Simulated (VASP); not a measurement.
# V4GaS8: magnetic orders

Wanted: the lowest of several collinear orders of V4GaS8. The start is a cell from a database of measured crystal structures.

Main program and level: VASP 6.6.1; PBE, DFT+U (V d 3.2 eV), spin-polarised, from parallel moments; plane waves and PAW (V_sv, Ga_d, S), in the first sound run; inputs show where later runs differ.

## 1. Starting point

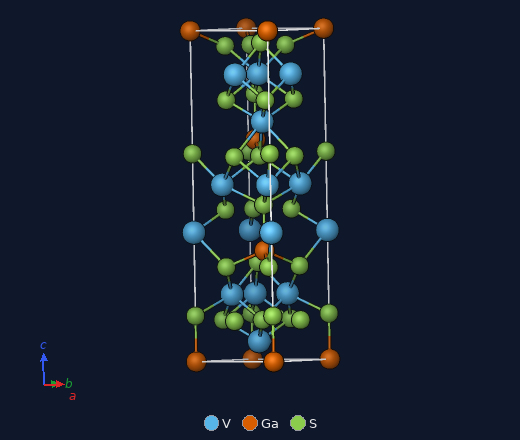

The cell as given, slightly off an axis (vanadium blue, gallium orange, sulfur green). This picture shows the conventional cell, with its axes. Bonds to atoms that aren't drawn are left out. Some periodic images of atoms are drawn too.

## 2. Magnetic order, start order ferro

Each run starts from other signs of the moments at the same geometry and cutoff; gentle mixing helps it keep them. Any wave vector in a name is a fraction of the reciprocal vectors of the first cell as typed.

INCAR reads:

```
SYSTEM = V4GaS8
PREC = Normal
ENCUT = 350
EDIFF = 1E-06
NELM = 150
ISMEAR = -1
SIGMA = 0.05
LREAL = .FALSE.
ALGO = Normal
GGA = PE
NBANDS = 73
ISPIN = 2
MAGMOM = 2 2 2 2 0 0 0 0 0 0 0 0 0
LDAU = .TRUE.
LDAUTYPE = 2
LDAUL = 2 -1 -1
LDAUU = 3.2 0 0
LDAUJ = 0 0 0
LDAUPRINT = 1
LASPH = .TRUE.
LMAXMIX = 4
LORBIT = 11
LWAVE = .FALSE.
LCHARG = .TRUE.
KPAR = 4
AMIX = 0.2
BMIX = 1E-04
AMIX_MAG = 0.8
BMIX_MAG = 1E-04
```

POSCAR reads:

```
V4GaS8
1.0
    3.3995000000      1.9627022401      5.5940000000
   -3.3995000000      1.9627022401      5.5940000000
    0.0000000000     -3.9254044802      5.5940000000
V Ga S
4 1 8
Direct
    0.3944000000      0.3944000000      0.8115000000
    0.8115000000      0.3944000000      0.3944000000
    0.3944000000      0.8115000000      0.3944000000
    0.3903000000      0.3903000000      0.3903000000
    0.0000000000      0.0000000000      0.0000000000
    0.1384000000      0.1384000000      0.1384000000
    0.1344000000      0.1344000000      0.5863000000
    0.5863000000      0.1344000000      0.1344000000
    0.1344000000      0.5863000000      0.1344000000
    0.6245000000      0.6245000000      0.1187000000
    0.1187000000      0.6245000000      0.6245000000
    0.6245000000      0.1187000000      0.6245000000
    0.6285000000      0.6285000000      0.6285000000
```

KPOINTS reads:

```
Automatic mesh
0
Gamma
6 6 6
0 0 0
```

The projector-augmented-wave data sets are V_sv, Ga_d and S (PBE family, release 64).

Launch:

```
$ mpirun -np 4 vasp_std
```

The program printed:

```text
[banner, memory and clock lines left out]
running    4 mpi-ranks, on    1 nodes
 distrk:  each k-point on    1 cores,    4 groups
 distr:  one band on    1 cores,    1 groups

 POSCAR found type information on POSCAR V GaS
 POSCAR found :  3 types and      13 ions
 LDA part: xc-table for (Slater+PW92), standard interpolation
 POSCAR, INCAR and KPOINTS ok, starting setup
 FFT: planning ... GRIDC
 FFT: planning ... GRID_SOFT
 FFT: planning ... GRID
 WAVECAR not read
 entering main loop
       N       E                     dE             d eps       ncg     rms          rms(c)
DAV:   1     0.123326842322E+04    0.12333E+04   -0.47407E+04 11513   0.133E+03
DAV:   2     0.972232851815E+02   -0.11360E+04   -0.10771E+04  9842   0.446E+02
DAV:   3    -0.714652459954E+02   -0.16869E+03   -0.16047E+03 11980   0.150E+02
DAV:   4    -0.821198134616E+02   -0.10655E+02   -0.10515E+02 11398   0.387E+01
DAV:   5    -0.825185369647E+02   -0.39872E+00   -0.39721E+00 12668   0.775E+00    0.473E+01
DAV:   6    -0.723856668221E+02    0.10133E+02   -0.35009E+01 11849   0.330E+01    0.227E+01
DAV:   7    -0.718479651027E+02    0.53770E+00   -0.41572E+00 11557   0.135E+01    0.177E+01
DAV:   8    -0.719163950364E+02   -0.68430E-01   -0.50079E+00 11398   0.106E+01    0.922E+00
DAV:   9    -0.718904884907E+02    0.25907E-01   -0.15647E+00 11913   0.679E+00    0.720E+00
DAV:  10    -0.718225348095E+02    0.67954E-01   -0.32111E-01 11472   0.356E+00    0.440E+00
DAV:  11    -0.718209630648E+02    0.15717E-02   -0.23028E-01 11659   0.235E+00    0.180E+00
DAV:  12    -0.718177836389E+02    0.31794E-02   -0.11623E-01 11485   0.194E+00    0.864E-01
DAV:  13    -0.718252163937E+02   -0.74328E-02   -0.27773E-02 11533   0.670E-01    0.717E-01
DAV:  14    -0.718326464141E+02   -0.74300E-02   -0.12848E-02 11584   0.579E-01    0.517E-01
DAV:  15    -0.718408433650E+02   -0.81970E-02   -0.12428E-02 11257   0.543E-01    0.397E-01
DAV:  16    -0.718470067469E+02   -0.61634E-02   -0.10803E-02 11597   0.483E-01    0.263E-01
DAV:  17    -0.718492215037E+02   -0.22148E-02   -0.26042E-03 11647   0.204E-01    0.167E-01
DAV:  18    -0.718502466248E+02   -0.10251E-02   -0.15398E-03 11727   0.150E-01    0.113E-01
DAV:  19    -0.718508505294E+02   -0.60390E-03   -0.10075E-03 11463   0.108E-01    0.680E-02
DAV:  20    -0.718510155972E+02   -0.16507E-03   -0.63935E-04 11556   0.761E-02    0.436E-02
DAV:  21    -0.718510510098E+02   -0.35413E-04   -0.76648E-05 11451   0.379E-02    0.285E-02
DAV:  22    -0.718510626616E+02   -0.11652E-04   -0.14034E-05 11040   0.188E-02    0.145E-02
DAV:  23    -0.718510667106E+02   -0.40491E-05   -0.80805E-06  9049   0.922E-03    0.833E-03
DAV:  24    -0.718510687592E+02   -0.20486E-05   -0.17692E-06  6857   0.635E-03    0.452E-03
DAV:  25    -0.718510692612E+02   -0.50195E-06   -0.17656E-06  6109   0.542E-03
   1 F= -.71851069E+02 E0= -.71818720E+02  d E =-.646989E-01  mag=     6.8486
```

Wall time 79 s (4 MPI ranks of Intel Xeon 6975P-C (Granite Rapids), shared host); peak memory 1.9 GiB.

Lines that name or quote the potential files are left out of all logs, and their timing lines are given in words.

Parts of OUTCAR (step 2):

```text
ion  position               nearest neighbor table
   1  0.394  0.394  0.812-  11 2.25  12 2.25  13 2.29   6 2.51   9 2.52   8 2.52   2 2.84   3 2.84
                             4 2.91
   2  0.812  0.394  0.394-  12 2.25  10 2.25  13 2.29   6 2.51   9 2.52   7 2.52   1 2.84   3 2.84
                             4 2.91
   3  0.394  0.812  0.394-  11 2.25  10 2.25  13 2.29   6 2.51   8 2.52   7 2.52   1 2.84   2 2.84
                             4 2.91
   4  0.390  0.390  0.390-  10 2.27  11 2.27  12 2.27   7 2.50   9 2.50   8 2.50   1 2.91   2 2.91
                             3 2.91
   5  0.000  0.000  0.000-   7 2.30   8 2.30   9 2.30   6 2.32
   6  0.138  0.138  0.138-   5 2.32   1 2.51   3 2.51   2 2.51
   7  0.134  0.134  0.586-   5 2.30   4 2.50   2 2.52   3 2.52
   8  0.586  0.134  0.134-   5 2.30   4 2.50   3 2.52   1 2.52
   9  0.134  0.586  0.134-   5 2.30   4 2.50   2 2.52   1 2.52
  10  0.624  0.624  0.119-   2 2.25   3 2.25   4 2.27
  11  0.119  0.624  0.624-   3 2.25   1 2.25   4 2.27
  12  0.624  0.119  0.624-   2 2.25   1 2.25   4 2.27
  13  0.629  0.629  0.629-   1 2.29   2 2.29   3 2.29

  LATTYP: Found a trigonal (rhomboedric) cell.
 ALAT       =     6.8338595488
 COS(alpha) =     0.5050879945

 Subroutine GETGRP returns: Found  6 space group operations
 (whereof  6 operations were pure point group operations)

The static configuration has the point symmetry C_3v.

 Found     32 irreducible k-points:

   k-points           NKPTS =     32   k-points in BZ     NKDIM =     32   number of bands    NBANDS=     73

   dimension x,y,z NGX =    32 NGY =   32 NGZ =   32
   dimension x,y,z NGXF=    64 NGYF=   64 NGZF=   64

   ENCUT  =  350.0 eV  25.72 Ry    5.07 a.u.  10.42 10.42 10.42*2*pi/ulx,y,z

   NELECT =     113.0000    total number of electrons

 k-points in reciprocal lattice and weights: Automatic mesh
   0.00000000  0.00000000  0.00000000       0.005
   0.16666667 -0.00000000  0.00000000       0.028
   0.33333333  0.00000000 -0.00000000       0.028
   0.50000000  0.00000000 -0.00000000       0.014
   0.16666667  0.16666667 -0.00000000       0.028
   0.33333333  0.16666667 -0.00000000       0.056
   0.50000000  0.16666667 -0.00000000       0.056
  -0.33333333  0.16666667  0.00000000       0.056
  -0.16666667  0.16666667  0.00000000       0.028
[...]
-0.33333333  0.50000000  0.33333333       0.028
   0.50000000  0.50000000  0.50000000       0.005

atom =   1  type =  1  l = 2

 onsite density matrix

spin component  1

  0.3484 -0.0000 -0.0000  0.0928 -0.0000
 -0.0000  0.4204  0.0269  0.0000  0.1642
 -0.0000  0.0269  0.6180 -0.0000 -0.0151
  0.0928  0.0000 -0.0000  0.4281  0.0000
 -0.0000  0.1642 -0.0151  0.0000  0.5843

spin component  2

  0.1195 -0.0000  0.0000 -0.0794 -0.0000
 -0.0000  0.1722  0.0051  0.0000 -0.0736
  0.0000  0.0051  0.0622 -0.0000  0.0006
 -0.0794  0.0000 -0.0000  0.1771  0.0000
 -0.0000 -0.0736  0.0006  0.0000  0.1264

 occupancies and eigenvectors

  o =  0.0611  v =  0.0000  0.0000  0.0000  0.0000  0.0000  0.0000 -0.1925  0.9552  0.0000 -0.2250      0.0000  0.0000  0.0000  0.0000  0.0000  0.0000  0.0000  0.0000  0.0000  0.0000
  o =  0.0638  v =  0.0000  0.0000  0.0000  0.0000  0.0000 -0.8189  0.0000  0.0000 -0.5739 -0.0000      0.0000  0.0000  0.0000  0.0000  0.0000  0.0000  0.0000  0.0000  0.0000  0.0000
  o =  0.0733  v =  0.0000  0.0000  0.0000  0.0000  0.0000  0.0000 -0.5603 -0.2952 -0.0000 -0.7739      0.0000  0.0000  0.0000  0.0000  0.0000  0.0000  0.0000  0.0000  0.0000  0.0000
  o =  0.2264  v =  0.0000  0.0000  0.0000  0.0000  0.0000  0.0000 -0.8056 -0.0229 -0.0000  0.5920      0.0000  0.0000  0.0000  0.0000  0.0000  0.0000  0.0000  0.0000  0.0000  0.0000
  o =  0.2327  v =  0.0000  0.0000  0.0000  0.0000  0.0000  0.5739  0.0000  0.0000 -0.8189 -0.0000      0.0000  0.0000  0.0000  0.0000  0.0000  0.0000  0.0000  0.0000  0.0000  0.0000
  o =  0.2872  v = -0.8350  0.0000 -0.0000  0.5503 -0.0000  0.0000  0.0000  0.0000  0.0000  0.0000      0.0000  0.0000  0.0000  0.0000  0.0000  0.0000  0.0000  0.0000  0.0000  0.0000
  o =  0.3157  v =  0.0000 -0.8463  0.1014  0.0000  0.5230  0.0000  0.0000  0.0000  0.0000  0.0000      0.0000  0.0000  0.0000  0.0000  0.0000  0.0000  0.0000  0.0000  0.0000  0.0000
  o =  0.4893  v =  0.5503  0.0000 -0.0000  0.8350 -0.0000  0.0000  0.0000  0.0000  0.0000  0.0000      0.0000  0.0000  0.0000  0.0000  0.0000  0.0000  0.0000  0.0000  0.0000  0.0000
  o =  0.6211  v =  0.0000  0.0756  0.9946  0.0000 -0.0705  0.0000  0.0000  0.0000  0.0000  0.0000      0.0000  0.0000  0.0000  0.0000  0.0000  0.0000  0.0000  0.0000  0.0000  0.0000
  o =  0.6859  v =  0.0000 -0.5273 -0.0201 -0.0000 -0.8494  0.0000  0.0000  0.0000  0.0000  0.0000      0.0000  0.0000  0.0000  0.0000  0.0000  0.0000  0.0000  0.0000  0.0000  0.0000

atom =   2  type =  1  l = 2

 onsite density matrix

spin component  1

  0.5253  0.0309  0.0131  0.1464  0.1022
  0.0309  0.4262 -0.0134 -0.0033  0.1107
  0.0131 -0.0134  0.6180 -0.0233  0.0075
  0.1464 -0.0033 -0.0233  0.4223  0.0309
  0.1022  0.1107  0.0075  0.0309  0.4074

spin component  2

  0.1246  0.0025 -0.0005 -0.0750  0.0030
  0.0025  0.1759 -0.0025 -0.0021 -0.0779
 -0.0005 -0.0025  0.0622 -0.0044 -0.0003
 -0.0750 -0.0021 -0.0044  0.1734  0.0025
  0.0030 -0.0779 -0.0003  0.0025  0.1212

 occupancies and eigenvectors

  o =  0.0611  v =  0.0000  0.0000  0.0000  0.0000  0.0000  0.1948  0.0962  0.9552  0.1667  0.1125      0.0000  0.0000  0.0000  0.0000  0.0000  0.0000  0.0000  0.0000  0.0000  0.0000
  o =  0.0638  v =  0.0000  0.0000  0.0000  0.0000  0.0000  0.4095 -0.4970  0.0000  0.2870 -0.7092      0.0000  0.0000  0.0000  0.0000  0.0000  0.0000  0.0000  0.0000  0.0000  0.0000
  o =  0.0733  v =  0.0000  0.0000  0.0000  0.0000  0.0000  0.6702  0.2802 -0.2952  0.4852  0.3869      0.0000  0.0000  0.0000  0.0000  0.0000  0.0000  0.0000  0.0000  0.0000  0.0000
  o =  0.2264  v =  0.0000  0.0000  0.0000  0.0000  0.0000 -0.5127  0.4028 -0.0229  0.6977 -0.2960      0.0000  0.0000  0.0000  0.0000  0.0000  0.0000  0.0000  0.0000  0.0000  0.0000
  o =  0.2327  v =  0.0000  0.0000  0.0000  0.0000  0.0000  0.2870  0.7092  0.0000 -0.4095 -0.4970      0.0000  0.0000  0.0000  0.0000  0.0000  0.0000  0.0000  0.0000  0.0000  0.0000
  o =  0.2872  v =  0.4175  0.4765 -0.0000 -0.2751 -0.7231  0.0000  0.0000  0.0000  0.0000  0.0000      0.0000  0.0000  0.0000  0.0000  0.0000  0.0000  0.0000  0.0000  0.0000  0.0000
  o =  0.3157  v = -0.4529  0.4231  0.1014  0.7329 -0.2615  0.0000  0.0000  0.0000  0.0000  0.0000      0.0000  0.0000  0.0000  0.0000  0.0000  0.0000  0.0000  0.0000  0.0000  0.0000
[...]
o =  0.2213  v =  0.0000  0.0000  0.0000  0.0000  0.0000  0.0000  0.8172  0.0000  0.0000 -0.5763      0.0000  0.0000  0.0000  0.0000  0.0000  0.0000  0.0000  0.0000  0.0000  0.0000
  o =  0.2213  v =  0.0000  0.0000  0.0000  0.0000  0.0000  0.5763  0.0000 -0.0000 -0.8172 -0.0000      0.0000  0.0000  0.0000  0.0000  0.0000  0.0000  0.0000  0.0000  0.0000  0.0000
  o =  0.3113  v =  0.0000 -0.8500  0.0000  0.0000  0.5267  0.0000  0.0000  0.0000  0.0000  0.0000      0.0000  0.0000  0.0000  0.0000  0.0000  0.0000  0.0000  0.0000  0.0000  0.0000
  o =  0.3113  v = -0.5267  0.0000 -0.0000  0.8500 -0.0000  0.0000  0.0000  0.0000  0.0000  0.0000      0.0000  0.0000  0.0000  0.0000  0.0000  0.0000  0.0000  0.0000  0.0000  0.0000
  o =  0.5926  v =  0.0000 -0.0000 -1.0000  0.0000 -0.0000  0.0000  0.0000  0.0000  0.0000  0.0000      0.0000  0.0000  0.0000  0.0000  0.0000  0.0000  0.0000  0.0000  0.0000  0.0000
  o =  0.6184  v =  0.0000  0.5267 -0.0000  0.0000  0.8500  0.0000  0.0000  0.0000  0.0000  0.0000      0.0000  0.0000  0.0000  0.0000  0.0000  0.0000  0.0000  0.0000  0.0000  0.0000
  o =  0.6184  v = -0.8500  0.0000  0.0000 -0.5267  0.0000  0.0000  0.0000  0.0000  0.0000  0.0000      0.0000  0.0000  0.0000  0.0000  0.0000  0.0000  0.0000  0.0000  0.0000  0.0000

 average (electrostatic) potential at core
       1 -74.3395       2 -74.3395       3 -74.3395       4 -74.0742       5 -63.9382
       6 -85.0384       7 -84.9190       8 -84.9190       9 -84.9190      10 -85.0122
      11 -85.0122      12 -85.0122      13 -85.0681

 E-fermi :   6.9020

 spin component 1
 k-point     1 :       0.0000    0.0000    0.0000
  band No.  band energies     occupation
    ...
     57       5.6424      1.00000
     58       5.6424      1.00000
     59       5.6460      1.00000
     60       6.8802      0.60720
     61       6.8802      0.60720
     62       7.4032      0.00004
     63       7.4448      0.00002
     64       7.5393      0.00000
     65       7.5393      0.00000
     66       8.1048      0.00000
    ...

 k-point     2 :       0.1667   -0.0000    0.0000
  band No.  band energies     occupation
    ...
     57       5.5937      1.00000
     58       5.6766      1.00000
     59       5.7510      1.00000
     60       6.8580      0.70648
     61       6.8941      0.53913
     62       7.3449      0.00014
     63       7.3668      0.00009
     64       7.5235      0.00000
     65       7.6194      0.00000
     66       8.5510      0.00000
    ...

 k-point     3 :       0.3333    0.0000   -0.0000
  band No.  band energies     occupation
    ...
     56       5.2693      1.00000
     57       5.5968      1.00000
     58       5.6570      1.00000
     59       5.7427      1.00000
     60       6.8581      0.70613
     61       6.9332      0.34880
     62       7.2336      0.00131
     63       7.3673      0.00009
     64       7.6285      0.00000
     65       7.7269      0.00000
    ...

 k-point     4 :       0.5000    0.0000   -0.0000
  band No.  band energies     occupation
    ...
     56       5.2464      1.00000
     57       5.6087      1.00000
     58       5.6217      1.00000
     59       5.7029      1.00000
     60       6.8736      0.63828
     61       6.9599      0.23898
     62       7.2048      0.00234
     63       7.3852      0.00006
     64       7.6733      0.00000
     65       7.7707      0.00000
    ...

 k-point     5 :       0.1667    0.1667   -0.0000
  band No.  band energies     occupation
    ...
     57       5.5110      1.00000
     58       5.7307      1.00000
     59       5.7477      1.00000
     60       6.8641      0.68083
     61       6.8932      0.54388
     62       7.3296      0.00019
     63       7.3794      0.00007
     64       7.5799      0.00000
     65       7.6516      0.00000
     66       8.4311      0.00000
    ...

 k-point     6 :       0.3333    0.1667   -0.0000
  band No.  band energies     occupation
    ...
     56       5.2197      1.00000
     57       5.4670      1.00000
     58       5.7313      1.00000
     59       5.7859      1.00000
     60       6.8615      0.69202
     61       6.9291      0.36731
     62       7.3108      0.00028
     63       7.3813      0.00007
     64       7.6725      0.00000
     65       7.7301      0.00000
    ...

  Total       14.8350501     14.8350501     13.5141372      0.0000000      0.0000000      0.0000000
  in kB      106.1344623    106.1344623     96.6842493      0.0000000      0.0000000      0.0000000
  external PRESSURE =     102.9843913 kB  Pullay stress =       0.0000000 kB

  energy-cutoff  :      350.00
  volume of cell :      223.95
      direct lattice vectors                 reciprocal lattice vectors
     3.399500000  1.962702240  5.594000000     0.147080453  0.084916939  0.059587653
    -3.399500000  1.962702240  5.594000000    -0.147080453  0.084916939  0.059587653
     0.000000000 -3.925404480  5.594000000     0.000000000 -0.169833878  0.059587653

 POSITION                                       TOTAL-FORCE (eV/Angst)
 -----------------------------------------------------------------------------------
      0.00000     -1.63729      8.95208         0.000000     -2.086020      1.244915
      1.41793      0.81864      8.95208         1.806546      1.043010      1.244915
     -1.41793      0.81864      8.95208        -1.806546      1.043010      1.244915
      0.00000      0.00000      6.55001         0.000000     -0.000000     -2.184068
      0.00000      0.00000      0.00000         0.000000     -0.000000      0.000778
      0.00000      0.00000      2.32263         0.000000     -0.000000     -0.990159
      0.00000     -1.77389      4.78343         0.000000     -0.561669      0.222720
      1.53623      0.88695      4.78343         0.486419      0.280834      0.222720
     -1.53623      0.88695      4.78343        -0.486419      0.280834      0.222720
      0.00000      1.98547      7.65091         0.000000      1.520075     -0.612512
     -1.71947     -0.99273      7.65091        -1.316424     -0.760038     -0.612512
      1.71947     -0.99273      7.65091         1.316424     -0.760038     -0.612512
      0.00000      0.00000     10.54749         0.000000     -0.000000      0.608080
 -----------------------------------------------------------------------------------
    total drift:                                0.000000      0.000001     -0.008714

  FREE ENERGIE OF THE ION-ELECTRON SYSTEM (eV)
  ---------------------------------------------------
  free  energy   TOTEN  =       -71.8510692612 eV

  energy  without entropy=      -71.7863703880  energy(sigma->0) =      -71.81871982

 total charge
# of ion       s       p       d       tot
------------------------------------------
    1        2.258   6.252   3.027  11.537
    2        2.258   6.252   3.027  11.537
    3        2.258   6.252   3.027  11.537
    4        2.252   6.246   3.037  11.534
    5        0.842   0.770  10.046  11.658
    6        1.334   2.411   0.000   3.745
    7        1.332   2.420   0.000   3.752
    8        1.332   2.420   0.000   3.752
    9        1.332   2.420   0.000   3.752
   10        1.361   2.427   0.000   3.788
   11        1.361   2.427   0.000   3.788
   12        1.361   2.427   0.000   3.788
   13        1.363   2.403   0.000   3.766
--------------------------------------------------
tot         20.644  45.126  22.163  87.933

 magnetization (x)
# of ion       s       p       d       tot
------------------------------------------
    1        0.018   0.018   1.734   1.770
    2        0.018   0.018   1.734   1.770
    3        0.018   0.018   1.734   1.770
    4        0.020   0.018   1.829   1.868
    5        0.003   0.020  -0.003   0.020
    6       -0.007  -0.083   0.000  -0.090
    7       -0.007  -0.078   0.000  -0.085
    8       -0.007  -0.078   0.000  -0.085
    9       -0.007  -0.078   0.000  -0.085
   10       -0.005  -0.134   0.000  -0.140
   11       -0.005  -0.134   0.000  -0.140
   12       -0.005  -0.134   0.000  -0.140
   13       -0.005  -0.143   0.000  -0.149
--------------------------------------------------
tot          0.029  -0.771   7.028   6.286

[... 6 further parts left out ...]
```

The magnetic state follows from one typed start and may not be the lowest.

This step gave:

- electronic cycles: 25
- electrons: 113
- free energy (TOTEN): -71.8511 eV
- energy at zero smearing: -71.8187 eV
- Fermi energy: 6.902 eV
- moment of the cell, from the last line of the log: 6.85 μB
- metallic: yes

Spin moment in the PAW sphere by atom:

```
atom  spin moment in the PAW sphere (μB)
  V1                                1.77
  V2                                1.77
  V3                                1.77
  V4                                1.87
 Ga5                                0.02
  S6                               -0.09
  S7                               -0.09
  S8                               -0.09
  S9                               -0.09
 S10                               -0.14
 S11                               -0.14
 S12                               -0.14
 S13                               -0.15
```

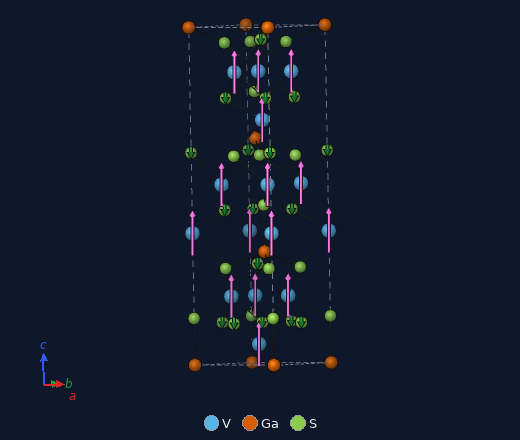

Spin moment in the PAW sphere as arrows, the longest 1.87 μB. Up and down stand for the sign. Arrows give size and sign along the axis of quantisation, drawn up and down the page. Each arrow also spans its atom, so small moments look longer than they are. The two directions have two colours. Bonds to atoms that aren't drawn are left out. Some periodic images of atoms are drawn too.

[end of part 1 of 3]

[Lines on the potential files, build, host, timing and source positions are cut from VASP's logs without a mark.]

[Logs are printed without paths, hosts, clocks, repeated set-up lines and the standing remarks that a program may print on its own settings, such as how far it seeks lower states.]

[Hosts, paths, dates, database ids (printed as entryN), source tags and the programs' standing remarks are cut or masked in the printed files.]

[Runs that stopped without an error message from VASP are left out.]

[In band tables of VASP the shares of atoms and orbitals are scaled to a sum of 1 inside the atoms' spheres.]
